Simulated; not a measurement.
In doubt: masses and optical values from hybrid runs of this build are listed as unsure (in some of the runs), which bears on the screening that GW takes from such a start; the elements are of a kind flagged for part-filled d or f shells, though by formal charges that shell is empty here, so the flag may not apply.

Consider VAg3O4 (C2/c).

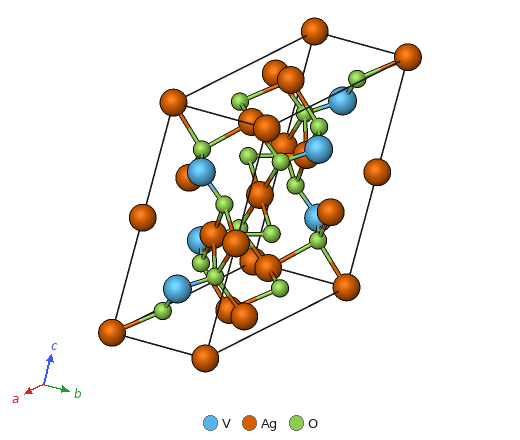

The structure (vanadium blue, silver orange, oxygen green). Bonds to atoms that aren't drawn are left out. Some periodic images of atoms are drawn too.

The structure is monoclinic, space group C2/c (No. 15). The conventional cell has a = 10.177 Å, b = 4.979 Å, c = 10.215 Å, α = 90.00°, β = 115.69°, γ = 90.00°. Nearest to V lie 4 O at 1.71 to 1.74 Å. Nearest to Ag lie 4 O at 2.17 to 2.51 Å. Ag has 4 O at 2.36 to 2.38 Å nearest. Nearest to O lie 1 V at 1.74 Å and 3 Ag at 2.17 to 2.45 Å. Nearest to O lie 1 V at 1.71 Å and 3 Ag at 2.20 to 2.51 Å. Farther neighbours and most contacts between anions are not listed.

```xyz
16
Lattice="5.0884 -2.4893 0.0000 5.0884 2.4893 0.0000 -4.4279 0.0000 9.2053" Properties=species:S:1:pos:R:3 pbc="T T T"
V     3.9814   -0.1800    2.3013
V     1.7675    0.1800    6.9040
Ag    0.8661    0.2033    3.7034
Ag    7.0967    0.2033    0.8993
Ag    4.8827   -0.2033    5.5019
Ag   -1.3478   -0.2033    8.3061
Ag    0.0000    0.0000    0.0000
Ag   -2.2139    0.0000    4.6027
O     5.3614   -1.1755    1.9398
O     2.6014   -1.1755    2.6628
O     0.3874    1.1755    7.2655
O     3.1475    1.1755    6.5425
O     3.6814    0.8250    0.9454
O     4.2814    0.8250    3.6573
O     2.0675   -0.8250    8.2600
O     1.4674   -0.8250    5.5481
```

The cell and positions come from the Crystallography Open Database and are kept as given unless a step says otherwise. PAW set soft_2, made with PBE.

Gaps computed with an electronic-structure code without a self-energy: HSE06 2.07 eV and PBE0 2.80 eV.

Question: Estimate the G0W0@HSE06 gap with 4×4×2 mesh, 452 empty bands, screening to 90 eV, default PAW files.

About 2.23 eV: on its mesh the run moves the gap from 2.09 eV by +0.17 eV, and the mesh misses the edges by 0.02 eV. Among the scalar-relativistic levels given, HSE06 is nearest (−0.16 eV). Bands and cutoff are finite, so the gap is not at the basis limit. The miss can reach some tenths of an eV and take either sign; the mesh is an error of its own. The runs have no spin polarisation. For a closed low-spin shell that is the natural state; where a d or f shell is open it is a constraint, and the gap is then not the crystal's own. A d shell, filled or nearly so, lies near the gap. One-shot GW converges very slowly in bands there, not always from below, and on a semilocal start the gap tends to come out low; starts rich in exact exchange can overshoot instead. With d states at the gap, one-shot GW leans hard on its start. The many-body steps are scalar-relativistic: spin-orbit coupling is not in them.

What the underlying runs cost (VAg3O4, 16 atoms, k-mesh 4×4×2, cutoff 420 eV), all on 1 × NVIDIA GB200 (shared by up to 2 runs) with 24 threads of Arm Neoverse V2, shared host:

| run | level | empty bands | screening cutoff | frequencies | wall time |
| --- | --- | --- | --- | --- | --- |
| SCF and bands | HSE06 | – | – | – | 19 s |
| G0W0 | HSE06 | 452 | 90 eV | contour deformation | 64 s |
| SCF and bands | PBE0 | – | – | – | 20 s |

[Paths, hosts, dates, memory and timing lines, banners, echoed tables and standing remarks are left out of the program output.]

[Logs are printed without paths, hosts, clocks, repeated set-up lines and the standing remarks that a program may print on its own settings, such as how far it seeks lower states.]

[Runs of the session that timed out or met a known fault of the program may be left out.]

[Cells called generated may have been cut or substituted from an entry of the Crystallography Open Database or the Materials Project.]

[Hosts, paths, dates, database ids (printed as entryN), source tags and the programs' standing remarks are cut or masked in the printed files.]
